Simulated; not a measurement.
## Electronic structure of SiO₂ in real space

Input file:

```
crystal:
  lattice:
    - [4.1551517022, 0.0, 0.0]
    - [0.0, 3.9611061177, 0.0]
    - [0.0, 0.0, 2.6613102772]
  atoms:
    - { symbol: Si, position: [0.5, 0.5, 0.5] }
    - { symbol: Si, position: [0.0, 0.0, 0.0] }
    - { symbol: O, position: [0.7040572567, 0.6847933421, 0.0] }
    - { symbol: O, position: [0.2040572567, 0.8152066579, 0.5] }
    - { symbol: O, position: [0.2959427433, 0.3152066579, 0.0] }
    - { symbol: O, position: [0.7959427433, 0.1847933421, 0.5] }
basis:
  ecutwfc: 520.0
kpoints:
  mp_grid: { grid: [6, 6, 8] }
hamiltonian:
  xc: lda
  pseudopotentials: { kind: paw, paw: { folder: soft_1 } }
scf:
  occupations: { method: gaussian, width: 0.05 }
output:
  forces: true
  stress: true
  eigenvalues: true
  write_density: true
  write_potential: true
  elf: true
  volumetric_format: npy
```

Run with:

```sh
dft run input.yaml --threads 2 --pin off --max-ram 4096MiB --backend cpu --events-out ev --progress --plain --runs-dir out
```

Below, planes, directions and counts refer to the conventional cell (a = 3.96 Å, b = 4.16 Å, c = 2.66 Å, α = 90.00°, β = 90.00°, γ = 90.00°).

Space group Pnnm; a point of a scan over the structure, not its minimum; a structure from a database of computed crystals, not necessarily the ambient phase; changed on purpose from its base cell (mode 4 frozen in at +0.057 Å, normal strain along y -0.0467); not relaxed (largest force 0.4 eV/Å); computed pressure about 16 GPa in this cell; PAW files of the earlier set (soft_1).

Theory: DFT LDA, scalar-relativistic, plane waves, PAW.

Core electrons are frozen (PAW), and the valence fields are smoothed inside the atomic spheres.

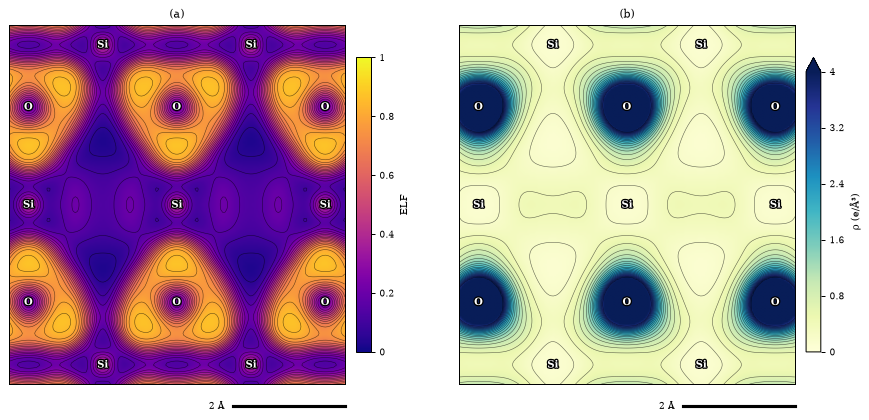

Figure 1. (a) electron localisation function; (b) valence electron density on the (110) plane of the conventional cell.

Q: Describe what can be read from this map.

A: Atoms in the plane: Si and O. Si–O (1.74 Å): ρ at the midpoint is about 0.99 e/Å³; the ELF peaks at about 0.85 between the atoms. Between the atoms the lowest density in this plane is 0.11 e/Å³.

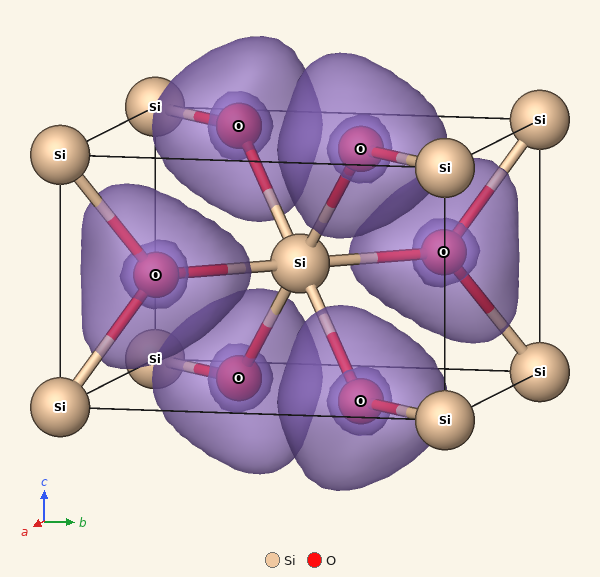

Figure 2. Isosurface of the ELF at 0.65 (purple), seen slightly off an axis. Core shells and regions of very low density are left out. Sticks mark near contacts.

Q: Identify the bonds, lone pairs and shells in this picture.

A: The ELF exceeds this value in four regions on O in which the atom's valence shell and bonds are merged, counted in one cell of 6 atoms. Regions shared between cells count once.

Q: Metal or insulator at this level of theory?

A: It is gapped, with a Kohn–Sham gap of 6.3 eV on the k-point mesh (the band edges may lie off the mesh, which would make the gap smaller).

The LDA single point behind this (6 atoms in its input) needed 7.2 s of wall time on 2 threads of Arm Neoverse N1, with a peak memory of 0.34 GiB. The host was shared, and the program was a development build.
